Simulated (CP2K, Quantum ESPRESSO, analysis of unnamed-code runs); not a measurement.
# Levels of H_i (8-fold void) in SiO2 (P3_221), rung by rung (CP2K)

Question: at which Fermi levels does H_i (8-fold void) in SiO2 (P3_221) change its charge, and how much of the answer depends on the basis and the functional? The model is a cell of 72 host atoms with 1 H put in.

Program: CP2K 2026.2. Level of theory: CP2K Gaussian and plane waves DFT, PBEsol, SR-DZVP basis, GTH potentials; charged supercells in a uniform background, point-charge correction with alignment at far sites; the defect is named by its starting site, which the atom put in leaves on relaxing, at some charges or all; energies and band edges count from a defect-free reference that was run again at each level. Results are calculated unless marked as measured.

### 1. Set-up

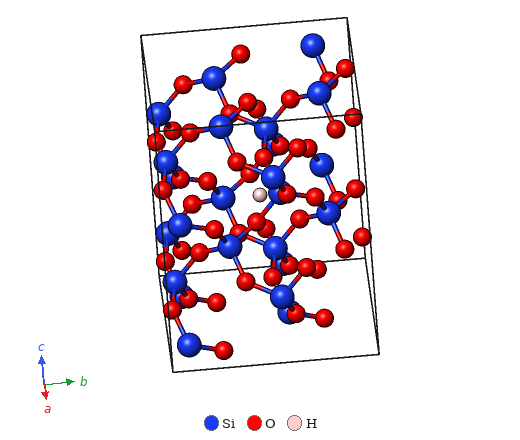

Start, viewed slightly off an axis; silicon blue, oxygen red, hydrogen pink. Bonds to atoms that aren't drawn are left out.

The cell holds 73 atoms: 24 Si, 48 O and 1 H. Cell: a = 9.833 Å, b = 8.516 Å, c = 10.863 Å, α = 90.0°, β = 90.0°, γ = 90.0°. It derives from SiO2 (space group P3_221). Nearest the centre at fractional (0.919, 0.177, 0.410): H73 at 0.00 Å, O44 at 2.13 Å, O13 at 2.16 Å, O70 at 2.27 Å, O46 at 2.31 Å, O54 at 2.44 Å, Si21 at 2.49 Å, Si41 at 2.51 Å.

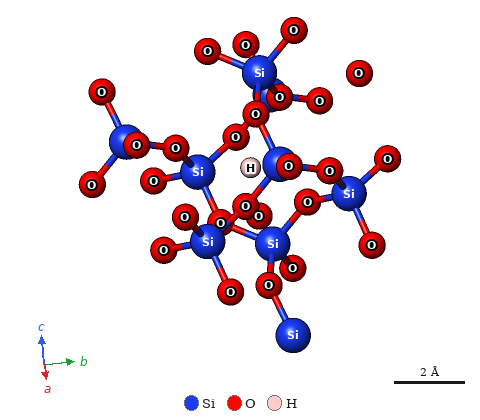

The atoms within 5 Å of the centre. Bonds to atoms that aren't drawn are left out.

Screening for the image-charge correction: ε∞ = (2.46, 2.46, 2.49), ε0 = (4.57, 4.57, 4.79), from a response run on this crystal (DFPT, PBEsol, Quantum ESPRESSO) at that run's own cell.

The cell's shortest repeat is 8.5 Å.

The lattice is that of the generated start and is not relaxed at this level, so the cell is under some stress. The defect cells started from host positions that belonged to a slightly different cell and were relaxed from there (far atoms can keep part of that offset, which is not corrected); the defect-free reference was therefore run again, with its atoms relaxed in this cell from the symmetric sites after random displacements of about 0.02 Å, and all energies, band edges, site potentials and the largest displacements by state count from it. The distances above are those of the first positions.

### 2. Band edges

Levels are counted from the valence top, which comes from the defect-free supercell, zone centre alone; the energy of the host comes from the defect-free supercell at the defects' own k-points, so that the host's part of the sampling error cancels.

The reference run again (same program, basis, grids and k-point as the defect cells; input and log not shown here) gives a total energy of -23541.472 eV, 0.892 eV below the mismatched cell, a highest filled level at 1.468 eV and a lowest empty one at 8.101 eV on its own zero.

The gap at this level is 6.63 eV. The plane-wave run of the sampling test gives 5.89 eV with the same functional, on its own k-points and positions; whether basis, potentials, k-points or positions make the difference was not traced.

Test of the sampling: at the zone centre alone the host's energy lies under 1 meV an atom above its value on a dense mesh of the primitive cell, both taken in plane waves, close enough for the relaxations.

### 3. Relaxing each charge state

Each state starts from the atoms near the defect displaced at random, so that no symmetry of the ideal site is imposed. An odd electron count needs spin polarisation, and the total moment is held fixed to keep the state apart from its neighbours in spin. Charge −1 is shown in full.

The input, defect.inp:

```
&GLOBAL
  PROJECT defect
  RUN_TYPE GEO_OPT
  PRINT_LEVEL LOW
&END GLOBAL
&FORCE_EVAL
  METHOD QS
  &DFT
    BASIS_SET_FILE_NAME BASIS_MOLOPT
    POTENTIAL_FILE_NAME GTH_POTENTIALS
    CHARGE -1
    &MGRID
      CUTOFF 500
      REL_CUTOFF 45
      NGRIDS 5
    &END MGRID
    &QS
      METHOD GPW
      EPS_DEFAULT 1.0E-10
      EXTRAPOLATION USE_PREV_P
    &END QS
    &SCF
      SCF_GUESS ATOMIC
      EPS_SCF 1.0E-5
      MAX_SCF 150
      ADDED_MOS 16
      CHOLESKY OFF
      EPS_EIGVAL 1.0E-7
      &DIAGONALIZATION ON
        ALGORITHM STANDARD
      &END DIAGONALIZATION
      &MIXING ON
        METHOD BROYDEN_MIXING
        ALPHA 0.4
        BETA 1.5
        NBUFFER 8
      &END MIXING
      &SMEAR ON
        METHOD FERMI_DIRAC
        ELECTRONIC_TEMPERATURE [K] 116.045
      &END SMEAR
    &END SCF
    &XC
      &XC_FUNCTIONAL
        &GGA_X_PBE_SOL
        &END GGA_X_PBE_SOL
        &GGA_C_PBE_SOL
        &END GGA_C_PBE_SOL
      &END XC_FUNCTIONAL
    &END XC
    &PRINT
      &KPOINTS ON
      &END KPOINTS
      &MULLIKEN ON
        &EACH
          QS_SCF 0
          GEO_OPT 0
          CELL_OPT 0
          MD 0
        &END EACH
        ADD_LAST NUMERIC
      &END MULLIKEN
      &MO ON
        ENERGIES T
        OCCUPATION_NUMBERS T
        &EACH
          QS_SCF 0
          GEO_OPT 0
          CELL_OPT 0
          MD 0
        &END EACH
        ADD_LAST NUMERIC
      &END MO
      &E_DENSITY_CUBE ON
        STRIDE 2 2 2
        &EACH
          QS_SCF 0
          GEO_OPT 0
          CELL_OPT 0
          MD 0
        &END EACH
        ADD_LAST NUMERIC
      &END E_DENSITY_CUBE
      &V_HARTREE_CUBE ON
        STRIDE 2 2 2
        &EACH
          QS_SCF 0
          GEO_OPT 0
          CELL_OPT 0
          MD 0
        &END EACH
        ADD_LAST NUMERIC
      &END V_HARTREE_CUBE
    &END PRINT
  &END DFT
  &SUBSYS
    &CELL
      A 9.8331156000 0.0000000000 0.0000000000
      B 0.0000000000 8.5157280000 0.0000000000
      C 0.0000000000 0.0000000000 10.8632506000
      PERIODIC XYZ
    &END CELL
    &COORD
      Si  1.3466070139 6.2072300000 1.8291719500
      Si  3.7921520139 1.9804900000 1.8318869500
      Si  1.3460820139 2.3065120000 0.0324669500
      Si  3.7857540139 6.5318650000 0.0328599500
      Si  2.2643556009 0.0403058400 3.6716970730
      Si  4.7256520139 4.2592820000 3.6317939500
      O   1.3324872364 7.2741074989 3.0886238802
      O   3.7762980139 3.0711190000 3.0503109500
      O   0.7806590528 3.7099001658 4.8900828316
      O   3.2136930139 7.9417910000 4.8614619500
      O   0.4542632970 1.7719646186 1.2350259517
      O   2.8515640139 5.9733050000 1.2516069500
      O   1.3111057711 1.2706432170 4.2144512304
      O   3.7801970139 5.4585520000 4.2009279500
      O   0.4071710139 6.7453290000 0.6051889500
      O   2.8524510139 2.5227270000 0.6093149500
      O   0.8607836737 4.8009168738 2.3968725679
      O   3.2578750139 0.5546580000 2.4155379500
      Si  1.3424180139 6.2087750000 7.2330539500
      Si  3.7887120139 1.9802900000 7.2327119500
      Si  1.3053792854 2.2962569337 5.4548908406
      Si  3.7838060139 6.5274290000 5.4367959500
      Si  2.2776000139 0.0381500000 9.0315239500
      Si  4.7282710139 4.2609990000 9.0299989500
      O   1.3238090139 7.2963510000 8.4538539500
      O   3.7767920139 3.0725660000 8.4502549500
      O   0.8054910139 3.7272910000 10.2463759500
      O   3.2128470139 7.9462470000 10.2592939500
      O   0.4268152695 1.7980596870 6.6535452552
      O   2.8478810139 5.9686590000 6.6557819500
      O   1.3285810139 1.2356940000 9.5983509500
      O   3.7819620139 5.4608860000 9.5982019500
      O   0.4548412580 6.7816218970 6.0468676135
      O   2.8289892953 2.5565330967 5.9795462056
      O   0.7697110139 4.7905690000 7.8001359500
      O   3.2252010139 0.5613870000 7.8069209500
      Si  6.2283220139 6.2048090000 1.8330519500
      Si  8.6186434434 1.9807442513 1.8416430085
      Si  6.2316810139 2.3089180000 0.0326499500
      Si  8.6584390139 6.5163180000 0.0295789500
      Si  7.2030666724 0.0760063315 3.6473187460
      Si  9.6321655083 4.2612176770 3.6819839762
      O   6.2257099430 7.2962643062 3.1011569411
      O   8.6618524560 3.0917666485 3.0076364780
      O   5.6353019547 3.7578562976 4.8362174995
      O   8.0775687073 7.9598201244 4.8880283175
      O   5.2983270139 1.7488280000 1.2522319500
      O   7.7351120139 5.9682440000 1.2595539500
      O   6.2040652666 1.2176684499 4.1626491411
      O   8.6920918326 5.4625774120 4.1507555646
      O   5.2962500139 6.7506120000 0.6055909500
      O   7.7533739465 2.5232370208 0.6541676364
      O   5.6690910139 4.7840140000 2.4052629500
      O   8.0726607752 0.5733114744 2.4046140978
      Si  6.2358160139 6.2023790000 7.2283819500
      Si  8.6355940347 1.9606329961 7.2658857541
      Si  6.1981128755 2.3462077838 5.4314619205
      Si  8.6446370914 6.5084221118 5.4045240572
      Si  7.1764650139 0.0344380000 9.0300989500
      Si  9.5976660139 4.2495980000 9.0316919500
      O   6.2262390139 7.2926510000 8.4478109500
      O   8.6541747380 3.0470199635 8.4947528767
      O   5.6644570139 3.7238200000 10.2568529500
      O   8.1167780139 7.9407910000 10.2527129500
      O   5.2967015525 1.7972508806 6.6591604872
      O   7.7454550139 5.9703980000 6.6529889500
      O   6.2349800139 1.2363380000 9.5996379500
      O   8.6290080139 5.4235750000 9.6125469500
      O   5.2960590139 6.7485880000 6.0060599500
      O   7.7864938244 2.5215542240 6.0189378895
      O   5.6734370139 4.7831850000 7.8034109500
      O   8.0758984854 0.5485399760 7.8244516184
      H   9.0565596785 1.5457859092 4.4824744126
    &END COORD
    &KIND Si
      BASIS_SET DZVP-MOLOPT-SR-GTH-q4
      POTENTIAL GTH-PBE-q4
    &END KIND
    &KIND O
      BASIS_SET DZVP-MOLOPT-SR-GTH-q6
      POTENTIAL GTH-PBE-q6
    &END KIND
    &KIND H
      BASIS_SET DZVP-MOLOPT-SR-GTH-q1
      POTENTIAL GTH-PBE-q1
    &END KIND
    &PRINT
      &ATOMIC_COORDINATES ON
      &END ATOMIC_COORDINATES
      &CELL ON
      &END CELL
    &END PRINT
  &END SUBSYS
  &PRINT
    &FORCES ON
    &END FORCES
  &END PRINT
&END FORCE_EVAL
&MOTION
  &GEO_OPT
    OPTIMIZER BFGS
    MAX_ITER 80
    MAX_FORCE [eV*angstrom^-1] 0.04
    RMS_FORCE [eV*angstrom^-1] 0.04
    MAX_DR 5.0E-2
    RMS_DR 3.0E-2
  &END GEO_OPT
  &PRINT
    &TRAJECTORY ON
    &END TRAJECTORY
    &CELL ON
    &END CELL
    &FORCES ON
    &END FORCES
    &RESTART OFF
    &END RESTART
    &RESTART_HISTORY OFF
    &END RESTART_HISTORY
  &END PRINT
&END MOTION
```

Started as:

```bash
$ OMP_NUM_THREADS=1 cp2k.psmp -i defect.inp -o defect.out
```

Numbers of over 12 decimals in the logs are rounded to 6 here.

Log:

```text
CP2K| version string:                                       CP2K version 2026.2
 CP2K| Input file name                                                defect.inp

[...]
GLOBAL| Basis set file name                                        BASIS_MOLOPT
 GLOBAL| Potential file name                                      GTH_POTENTIALS
[...]
GLOBAL| Project name                                                     defect
 GLOBAL| Run type                                                        GEO_OPT
[...]
GLOBAL| Total number of message passing processes                             1
 GLOBAL| Number of threads for this process                                    1
[...]
CELL| Volume [angstrom^3]:                                           909.646650
 CELL| Vector a [angstrom]:       9.833     0.000     0.000   |a| =     9.833116
 CELL| Vector b [angstrom]:       0.000     8.516     0.000   |b| =     8.515728
 CELL| Vector c [angstrom]:       0.000     0.000    10.863   |c| =    10.863251
 CELL| Angle (b,c), alpha [degree]:                                    90.000000
 CELL| Angle (a,c), beta  [degree]:                                    90.000000
 CELL| Angle (a,b), gamma [degree]:                                    90.000000
 CELL| Numerically orthorhombic:                                             YES
 CELL| Periodicity                                                           XYZ

[...]
TOTAL NUMBERS AND MAXIMUM NUMBERS

  Total number of            - Atomic kinds:                                   3
                             - Atoms:                                         73
                             - Shell sets:                                    73
                             - Shells:                                       363
                             - Primitive Cartesian functions:                341
                             - Cartesian basis functions:                   1013
                             - Spherical basis functions:                    941

  Maximum angular momentum of- Orbital basis functions:                        2
                             - Local part of the GTH pseudopotential:          2
                             - Non-local part of the GTH pseudopotential:      2

 MODULE QUICKSTEP: ATOMIC COORDINATES IN ANGSTROM

   Atom Kind Element         X             Y             Z       Z(eff)     Mass
[... as in the input ...]

 SCF PARAMETERS         Density guess:                                    ATOMIC
                        --------------------------------------------------------
                        max_scf:                                             150
                        max_scf_history:                                       0
                        max_diis:                                              4
                        --------------------------------------------------------
                        eps_scf:                                        1.00E-05
                        eps_scf_history:                                0.00E+00
                        eps_diis:                                       1.00E-01
                        eps_eigval:                                     1.00E-07
                        --------------------------------------------------------
                        level_shift [a.u.]:                             0.000000
                        added MOs                                        16    0
                        --------------------------------------------------------
                        Mixing method:                            BROYDEN_MIXING
                                                charge density mixing in g-space
                        --------------------------------------------------------
                        Smear method:                                FERMI_DIRAC
                        Electronic temperature [K]:                        116.0
[...]
OPT| Convergence limit for RMS gradient                            0.0007778762
 OPT| RMS gradient is converged                                              YES
 OPT| **************************************************************************

[...]
***                    GEOMETRY OPTIMIZATION COMPLETED                      ***
[...]
write_final_structure: Optimization converged, writing XYZ file gladly:
  defect-FINAL-1_32.xyz

 write_final_structure: Optimization converged, writing CIF file gladly:
  defect-FINAL-1_32.cif

 write_final_structure: Done!

                    Reevaluating energy at the minimum

 Extrapolation method: previous_p

 Number of electrons:                                                        386
 Number of occupied orbitals:                                                193
 Number of molecular orbitals:                                               209

 Number of orbital functions:                                                941
 Number of independent orbital functions:                                    941

 SCF WAVEFUNCTION OPTIMIZATION

  Step     Update method    Convergence         Total energy    Change
  ------------------------------------------------------------------------------
     1 Broy./Diag. 0.40E+00     0.00001447      -865.4532330795 -8.65E+02
     2 Broy./Diag. 0.40E+00     0.00000497      -865.4531905931  4.25E-05

  *** SCF run converged in     2 steps ***

  Electronic density on regular grids:       -385.9999999982        0.0000000018
  Core density on regular grids:              384.9999999758       -0.0000000242
  Total charge density on r-space grids:       -1.0000000224
  Total charge density g-space grids:          -1.0000000224

  Overlap energy of the core charge distribution:               6.83455e-07
  Self energy of the core charge distribution:              -2240.860232
  Core Hamiltonian energy:                                    631.752129
  Hartree energy:                                             943.332971
  Exchange-correlation energy:                               -199.678059
  Electronic entropic energy:                                  -0.000000
  Fermi energy:                                                 0.289641

  Total energy:                                              -865.453191
  Total energy (extrapolated to T->0):                       -865.453191

 MO| EIGENVALUES AND OCCUPATION NUMBERS
 MO|
 MO|  Index      Eigenvalue [a.u.]        Eigenvalue [eV]             Occupation
 [... lower levels ...]
 MO|    184               0.045743               1.244735               2.000000
 MO|    185               0.046684               1.270346               2.000000
 MO|    186               0.048490               1.319484               2.000000
 MO|    187               0.050774               1.381631               2.000000
 MO|    188               0.052036               1.415982               2.000000
 MO|    189               0.052945               1.440695               2.000000
[...]
MO|    207               0.383624              10.438934               0.000000
 MO|    208               0.385627              10.493438               0.000000
 MO|    209               0.386633              10.520819               0.000000
 MO| Sum:                                                             386.000000
 MO| E(Fermi):            0.289641 a.u.          7.881529 eV
 MO| Band gap:            0.170454 a.u.          4.638293 eV

 The electron density is written in Cube    file format to the file:

 defect-ELECTRON_DENSITY-1_32.cube

 !-----------------------------------------------------------------------------!
                     Mulliken Population Analysis

 #  Atom  Element  Kind  Atomic population                           Net charge
       1     Si       1          3.139035                              0.860965
       2     Si       1          3.130224                              0.869776
       3     Si       1          3.145204                              0.854796
       4     Si       1          3.139097                              0.860903
       5     Si       1          3.143183                              0.856817
       6     Si       1          3.143377                              0.856623
[...]
71     O        2          6.432469                             -0.432469
      72     O        2          6.433557                             -0.433557
      73     H        3          0.935459                              0.064541
 # Total charge                            386.000000                 -1.000000

 !-----------------------------------------------------------------------------!

 ENERGY| Total FORCE_EVAL ( QS ) energy [hartree]           -865.453191
```

Wall time 52 min (1 thread of Arm Neoverse V1, shared host); peak memory 1.9 GiB.

The trajectory file begins after the first move, so step 0 below is not the start; the moves count from the displaced start. The last entry is the final structure solved once more.

The steps of the relaxation (22 of 33):

| step | energy less that of the first step (eV) |
| --- | --- |
| 0 | 0.0000 |
| 2 | -1.4785 |
| 3 | -2.1413 |
| 5 | -2.4476 |
| 6 | -2.5970 |
| 8 | -2.7974 |
| 9 | -2.8212 |
| 11 | -2.8449 |
| 12 | -2.8511 |
| 14 | -2.8583 |
| 15 | -2.8611 |
| 17 | -2.8162 |
| 18 | -2.8692 |
| 20 | -2.8755 |
| 21 | -2.8785 |
| 23 | -2.8822 |
| 24 | -2.8837 |
| 26 | -2.8873 |
| 27 | -2.8903 |
| 29 | -2.8916 |
| 30 | -2.8919 |
| 32 | -2.8915 |

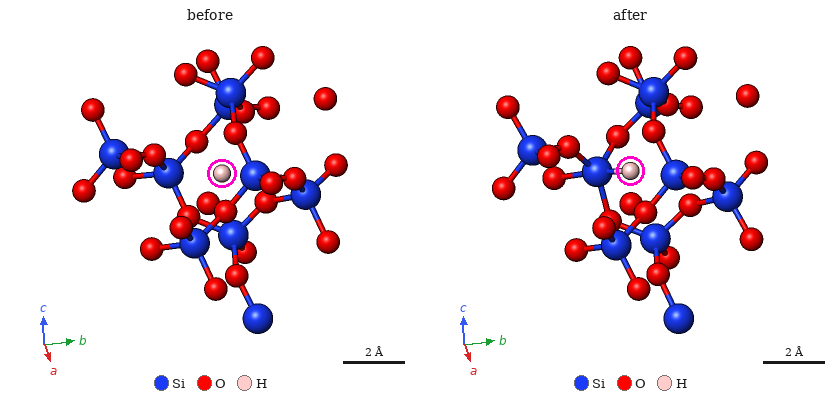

Before and after: the atoms that start within 5 Å of the centre. H73, which moves most, is ringed if it is among them. Bonds to atoms that aren't drawn are left out.

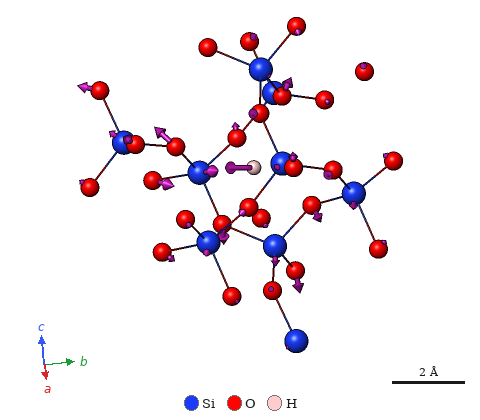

Displacements in the relaxation near the centre, exaggerated, the mean shift taken out; the longest in the cell stands for 0.67 Å. Bonds to atoms that aren't drawn are left out.

The atoms that moved most (Å, the mean shift of all atoms taken out):

| atom | dx | dy | dz | length |
| --- | --- | --- | --- | --- |
| H73 | -0.530 | -0.353 | -0.203 | 0.669 |
| Si41 | 0.263 | 0.189 | 0.123 | 0.347 |
| O46 | -0.195 | -0.213 | 0.174 | 0.337 |
| O43 | 0.194 | 0.219 | -0.003 | 0.292 |
| Si37 | 0.077 | 0.231 | 0.099 | 0.263 |
| O54 | -0.051 | 0.002 | -0.247 | 0.252 |
| O52 | 0.048 | 0.027 | -0.229 | 0.236 |
| O70 | -0.164 | 0.107 | 0.121 | 0.230 |

Neighbours of H73 at the end:

| atom | distance (Å) |
| --- | --- |
| Si41 | 1.498 |
| O46 | 2.208 |
| O54 | 2.267 |
| O49 | 2.388 |
| O44 | 2.453 |
| O70 | 2.518 |
| Si38 | 2.701 |
| O13 | 2.712 |

Among the atoms that came to bonding distance: Si41–H73 1.50 Å (from 2.51).

Energies on the run's own zero. States near gap, by row:

| spin | k | band | energy (eV) | filled by count |
| --- | --- | --- | --- | --- |
| both | 0 | 189 | 1.441 | 1 |
| both | 0 | 190 | 1.711 | 1 |
| both | 0 | 191 | 1.881 | 1 |
| both | 0 | 192 | 2.296 | 1 |
| both | 0 | 193 | 3.562 | 1 |
| both | 0 | 194 | 8.2 | 0 |
| both | 0 | 195 | 9.284 | 0 |
| both | 0 | 196 | 9.351 | 0 |
| both | 0 | 197 | 9.482 | 0 |

The states that were run, at the zone centre alone, on 1 thread of Arm Neoverse V1, shared host:

| charge | moment (μB) | outcome | structures computed | largest displacement of a host atom from its site (Å) | lowest empty less highest filled level (eV) | time |
| --- | --- | --- | --- | --- | --- | --- |
| 0 | 1 | not converged | - | - | - | 37 min |
| −1 | 0 | converged | 33 | 0.41 | 4.64 | 52 min |
| +1 | 0 | converged | 34 | 0.23 | 6.31 | 57 min |

Against the host's sites the lattice moves most at charge −1 (0.41 Å); the smallest move among the states is 0.23 Å.

At charge −1 and +1 the atom put in ends up to 1.33 Å from where it was put, so the defect's name tells the start alone.

(Continued in part 2 of 2.)

[Logs are printed without paths, hosts, clocks, repeated set-up lines and the standing remarks that a program may print on its own settings, such as how far it seeks lower states.]

[Hosts, paths, dates, database ids (printed as entryN), source tags and the programs' standing remarks are cut or masked in the printed files.]

[For some hosts the program warned that the k-mesh of the response run may be too coarse for force constants and the static dielectric constant; such warnings are not shown here.]

[Charge tables in the logs are Mulliken or Hirshfeld populations, whose sizes and signs can differ; where basis functions stand at a vacancy, SIESTA counts their charge against the missing atom's valence.]

[In relaxation paths of CP2K, step 0 can be the structure after the first move, since the trajectory file begins there, and the last row can be the final structure solved once more.]

[This study's Quantum ESPRESSO runs used version 7.5.]
